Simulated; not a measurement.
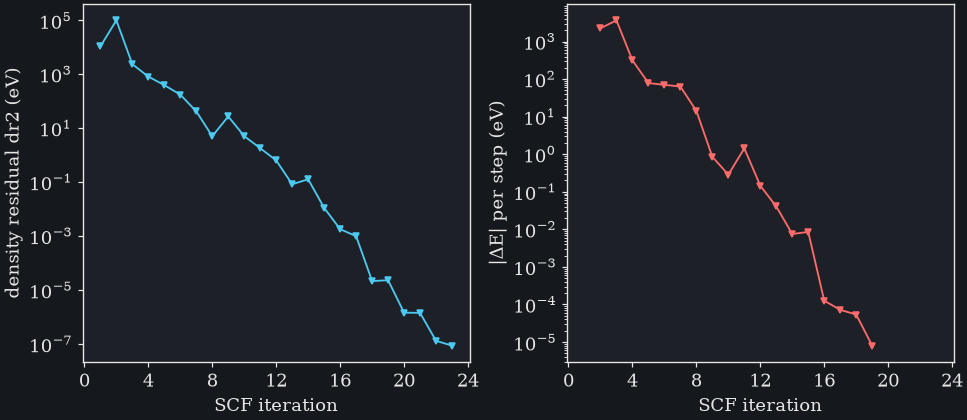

The plot shows the SCF iterations of a calculation: density residual dr2, step-to-step change of the Harris–Foulkes energy. Energy differences below 3 × 10⁻⁶ eV aren't drawn. The starting density is a sum of atomic densities corrected by a trained network.

LiPb (slab, 10 atoms in the cell), run with an electronic-structure code.

```
crystal:
  lattice:
    - [1.86010737, 0.0, 0.0]
    - [0.0, 2.63058906, 0.0]
    - [0.0, 0.0, 13.19883313]
  atoms:
    - { symbol: Li, position: [0.5, 0.0, 0.3006953312] }
    - { symbol: Pb, position: [0.0, 0.5, 0.3006953312] }
    - { symbol: Li, position: [0.5, 0.5, 0.4003476656] }
    - { symbol: Pb, position: [0.0, 0.0, 0.4003476656] }
    - { symbol: Li, position: [0.5, 0.0, 0.5] }
    - { symbol: Pb, position: [0.0, 0.5, 0.5] }
    - { symbol: Li, position: [0.5, 0.5, 0.5996523344] }
    - { symbol: Pb, position: [0.0, 0.0, 0.5996523344] }
    - { symbol: Li, position: [0.5, 0.0, 0.6993046688] }
    - { symbol: Pb, position: [0.0, 0.5, 0.6993046688] }
basis:
  ecutwfc: 420
kpoints:
  mp_grid: { grid: [10, 7, 1] }
hamiltonian:
  xc: pbe
scf:
  occupations: { method: gaussian, width: 0.1 }
  max_iter: 75
output:
  forces: true
  eigenvalues: true
  stress: true
efield:
  axis: 3
  dipole_correction: true
  ramp_width: 0.04
```

Command:
```bash
dft run input.yaml --threads 2 --pin off --max-ram 5632MiB --backend cpu --events-out ev --progress --plain --runs-dir out
```

Question: Did the calculation converge?

Answer: It converged, after 23 iterations. The residual falls unevenly and jumps up by a factor of two or more twice on the way down. From the first spectrum the program read the system as a metal and chose the LDOS preconditioner.

Question: Is anything amiss with this input?

Answer: The input holds a fault (a lattice far too small). The SCF closed all the same, which doesn't make the results meaningful for the real system.

Run time: the run behind this (10 atoms in its input) took 89 s of wall time on 2 threads of Arm Neoverse V1, with a peak memory of 0.35 GiB. The host was shared with other jobs. The program was a development build.
